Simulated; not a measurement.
# Ionisation potential and electron affinity of CaHBr (layers cut from the bulk crystal), part 2 of 2

Aim: where the band edges of CaHBr (layers cut from the bulk crystal) lie below the vacuum, level by level.

Density functionals and G0W0, plane waves, PAW, Coulomb interaction cut off across the vacuum. Known limits of the many-body steps: not at the basis limit; coarse mesh for a sheet; no spin-orbit coupling.

So far. Step 5 (PBE0, 4×4×1 mesh): The gap stands +2.13 eV against PBEsol. Step 6 (G0W0@PBEsol, 109 bands, 4×4×1 mesh): The gap on the mesh goes from 4.08 eV to 7.06 eV, a correction of +2.98 eV. Between the two edge states, bare exchange in place of the xc potential would open the gap by 8.52 eV, and correlation takes back 5.54 eV.

## 7. G0W0@PBEsol, 277 bands, 4×4×1 mesh

Level of this step: G0W0 on PBEsol, plane waves, PAW.

Bands and screening cutoff are moved together, since each hides the error of the other.

File input.yaml:

```yaml
crystal:
  lattice:
    - [3.7301671325, 0.0, 0.0]
    - [0.0, 3.7301671325, 0.0]
    - [0.0, 0.0, 33.7]
  atoms:
    - { symbol: Br, position: [0.0, 0.5, 0.4221900662] }
    - { symbol: Ca, position: [0.5, 0.0, 0.4620996269] }
    - { symbol: H, position: [0.5, 0.5, 0.5] }
    - { symbol: H, position: [0.0, 0.0, 0.5] }
    - { symbol: Ca, position: [0.0, 0.5, 0.5379003731] }
    - { symbol: Br, position: [0.5, 0.0, 0.5778099338] }
  periodic: [true, true, false]
kpoints:
  mp_grid: { grid: [4, 4, 1] }
hamiltonian:
  xc: pbesol
scf:
  occupations: { method: fixed }
gw:
  n_empty_bands: 259
  ecut_chi: 39.0
  qp_bands: [v2, c2]
  qp_kpoints: band_edges
  screening: { model: contour_deformation }
```

Launch:

```bash
$ dft run input.yaml --threads 8 --pin off --max-ram 17510MiB --backend cpu --events-out ev --progress --plain --runs-dir out
```

Numbers of over 12 decimals in the logs are rounded to 6 here.

The log of the run:

```text
[...]
Crystal: 6 atoms, lattice volume = 468.907 Å³
Basis set: ecut = 420 eV, 9161 PW (Γ)
Bands: 24, of which v1, the nominal top of the filled ones, is band 18 counted from 1 (17 counted from 0)
Symmetry: 16 space group operations
[...]
k-points: 6 of 16
[...]
1    20     -2.0543    -6.6706    -3.9222   -12.5015  0.8146    -0.0895    -0.1456  root
[...]
5    17     -7.6905   -15.7028     2.5686   -11.9155  0.7852    -8.9327    -8.9091  root
     5    18     -7.6905   -15.7028     2.5686   -11.9155  0.7852    -8.9327    -8.9091  root
     5    19     -2.1699    -6.4855    -3.6488   -11.6857  0.8191    -0.5854    -0.6185  root
     5    20     -2.1699    -6.4855    -3.6488   -11.6857  0.8191    -0.5854    -0.6185  root
[key lines of the parts left out:]
SCF converged after 6 iterations
Free energy (F): -9099.864812 eV
Fermi energy:    -6.772124 eV
```

The job ended after 18 s (8 threads of Arm Neoverse V2, shared host; peak memory 2.6 GiB).

Numbers from this step:

```
bands summed                                 : 277
plane waves in the screening matrix          : 243
G0W0 gap on the mesh                         : 6.931 eV
k of the valence top                         : 0, 0, 0
k of the conduction bottom                   : 0, 0, 0
starting gap on the mesh                     : 4.077 eV
least direct G0W0 gap on the computed points : 6.931 eV
```

Against the run with 4×4×1 mesh, 91 empty bands, screening to 19.5 eV, the gap moves by −0.12 eV.

## 8. G0W0@PBEsol, 575 bands, 4×4×1 mesh

input.yaml, as its differences from that of step 7:

```diff
@@ -19,5 +19,6 @@
   occupations: { method: fixed }
+  convergence: { dr2_threshold: 1.0e-10 }
 gw:
-  n_empty_bands: 259
-  ecut_chi: 39.0
+  n_empty_bands: 557
+  ecut_chi: 65.0
   qp_bands: [v2, c2]
```

The log of the run:

```text
[...]
Crystal: 6 atoms, lattice volume = 468.907 Å³
Basis set: ecut = 420 eV, 9161 PW (Γ)
Bands: 24, of which v1, the nominal top of the filled ones, is band 18 counted from 1 (17 counted from 0)
Symmetry: 16 space group operations
[...]
k-points: 6 of 16
[...]
1    20     -2.0545    -6.6707    -4.0684   -12.5017  0.8127    -0.2452    -0.2919  root
[...]
5    17     -7.6908   -15.7029     2.3829   -11.9155  0.7790    -9.1269    -9.0952  root
     5    18     -7.6908   -15.7029     2.3829   -11.9155  0.7790    -9.1269    -9.0952  root
     5    19     -2.1701    -6.4856    -3.7702   -11.6858  0.8181    -0.7126    -0.7402  root
     5    20     -2.1701    -6.4856    -3.7702   -11.6858  0.8181    -0.7126    -0.7402  root
[key lines of the parts left out:]
SCF converged after 9 iterations
Free energy (F): -9099.864812 eV
Fermi energy:    -6.772388 eV
```

It took 70 s on 8 threads; peak memory 5.9 GiB; 8.9 min of CPU time.

This step gave:

- bands summed: 575
- plane waves in the screening matrix: 609
- G0W0 gap on the mesh: 6.991 eV
- k of the valence top: 0, 0, 0
- k of the conduction bottom: 0, 0, 0
- starting gap on the mesh: 4.077 eV
- least direct G0W0 gap on the computed points: 6.991 eV

Against the run with 4×4×1 mesh, 259 empty bands, screening to 39 eV, the gap moves by +0.06 eV.

## 9. G0W0@PBEsol, 1043 bands, 4×4×1 mesh

input.yaml, as its differences from that of step 8:

```diff
@@ -19,6 +19,5 @@
   occupations: { method: fixed }
-  convergence: { dr2_threshold: 1.0e-10 }
 gw:
-  n_empty_bands: 557
-  ecut_chi: 65.0
+  n_empty_bands: 1025
+  ecut_chi: 97.5
   qp_bands: [v2, c2]
```

The log of the run:

```text
[...]
Crystal: 6 atoms, lattice volume = 468.907 Å³
Basis set: ecut = 420 eV, 9161 PW (Γ)
Bands: 24, of which v1, the nominal top of the filled ones, is band 18 counted from 1 (17 counted from 0)
Symmetry: 16 space group operations
[...]
k-points: 6 of 16
[...]
1    20     -2.0543    -6.6706    -4.1537   -12.5015  0.8117    -0.3354    -0.3772  root
[...]
5    17     -7.6905   -15.7028     2.2410   -11.9155  0.7765    -9.2760    -9.2368  root
     5    18     -7.6905   -15.7028     2.2410   -11.9155  0.7765    -9.2760    -9.2368  root
     5    19     -2.1699    -6.4855    -3.8464   -11.6857  0.8171    -0.7919    -0.8162  root
     5    20     -2.1699    -6.4855    -3.8464   -11.6857  0.8171    -0.7919    -0.8162  root
[key lines of the parts left out:]
SCF converged after 6 iterations
Free energy (F): -9099.864812 eV
Fermi energy:    -6.772124 eV
```

Run time: 4 min. Hardware: 8 threads; peak memory 14 GiB.

Numbers from this step:

```yaml
bands_summed: 1043
plane_waves_in_the_screening_matrix: 995
g0w0_gap_on_the_mesh: 7.057 eV
k_of_the_valence_top: 0, 0, 0
k_of_the_conduction_bottom: 0, 0, 0
starting_gap_on_the_mesh: 4.077 eV
least_direct_g0w0_gap_on_the_computed_points: 7.057 eV
```

Against the run with 4×4×1 mesh, 557 empty bands, screening to 65 eV, the gap moves by +0.07 eV.

## 10. Edges on one scale

Energies in eV below the vacuum level of the top face. Times are wall times on 8 threads of Arm Neoverse V2, shared host, good to a factor of about two.

```
                  level   mesh  ionisation potential  electron affinity  difference   time
                 PBEsol  6×6×1                  6.76               2.70        4.06  2.8 s
                 r2SCAN  6×6×1                  7.13               2.39        4.74  4.3 s
                  HSE06  4×4×1                  7.53               2.08        5.45   35 s
                   PBE0  4×4×1                  7.91               1.72        6.19   36 s
 G0W0@PBEsol, 109 bands  4×4×1                  7.49               0.44        7.06  6.4 s
 G0W0@PBEsol, 277 bands  4×4×1                  7.72               0.79        6.93   18 s
 G0W0@PBEsol, 575 bands  4×4×1                  7.93               0.94        6.99   70 s
G0W0@PBEsol, 1043 bands  4×4×1                  8.08               1.02        7.06  4 min
```

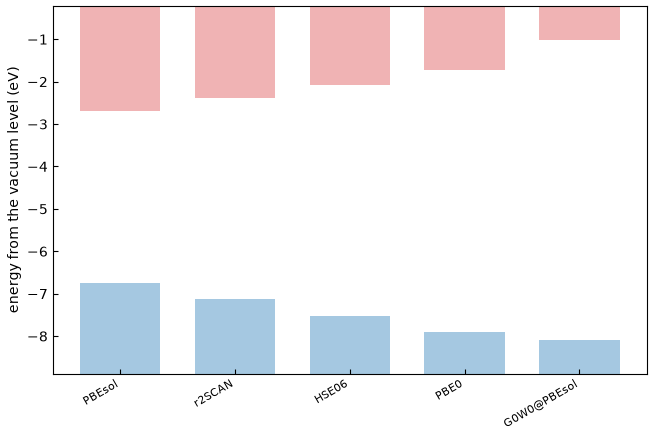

Valence (lower) and conduction (upper) bands against the vacuum level.

## 11. Outcome

```json
{"PBEsol": "IP 6.76 eV, EA 2.70 eV", "r2SCAN": "IP 7.13 eV, EA 2.39 eV", "HSE06": "IP 7.53 eV, EA 2.08 eV", "PBE0": "IP 7.91 eV, EA 1.72 eV", "G0W0@PBEsol, 1043 bands (short of the band limit)": "IP 8.08 eV, EA 1.02 eV", "estimated G0W0 limit": "IP 8.27 eV, EA 1.13 eV", "known limits": "not at the basis limit; coarse mesh for a sheet; no spin-orbit coupling"}
```

What this shows: From 109 to 1043 bands the ionisation potential grows by +0.59 eV while the gap changes by +0.001 eV. A line in one over the bands estimates limits of 8.27 eV and 1.13 eV; the pair below gives 8.13 eV for the first, so the estimate is still climbing and is likely low. Absolute G0W0 levels, the valence edge above all, usually converge more slowly with bands than the gap, and all values hold for this one mesh. The mesh in the plane is coarse for a sheet; gap and any exciton binding can still move on denser ones. The many-body steps are scalar-relativistic: spin-orbit coupling is not in them.

[Paths, hosts, dates, memory and timing lines, banners, echoed tables and standing remarks are left out of the program output.]

[Logs are printed without paths, hosts, clocks, repeated set-up lines and the standing remarks that a program may print on its own settings, such as how far it seeks lower states.]

[Runs of the session that timed out or met a known fault of the program may be left out.]

[Cells called generated may have been cut or substituted from an entry of the Crystallography Open Database or the Materials Project.]

[Hosts, paths, dates, database ids (printed as entryN), source tags and the programs' standing remarks are cut or masked in the printed files.]
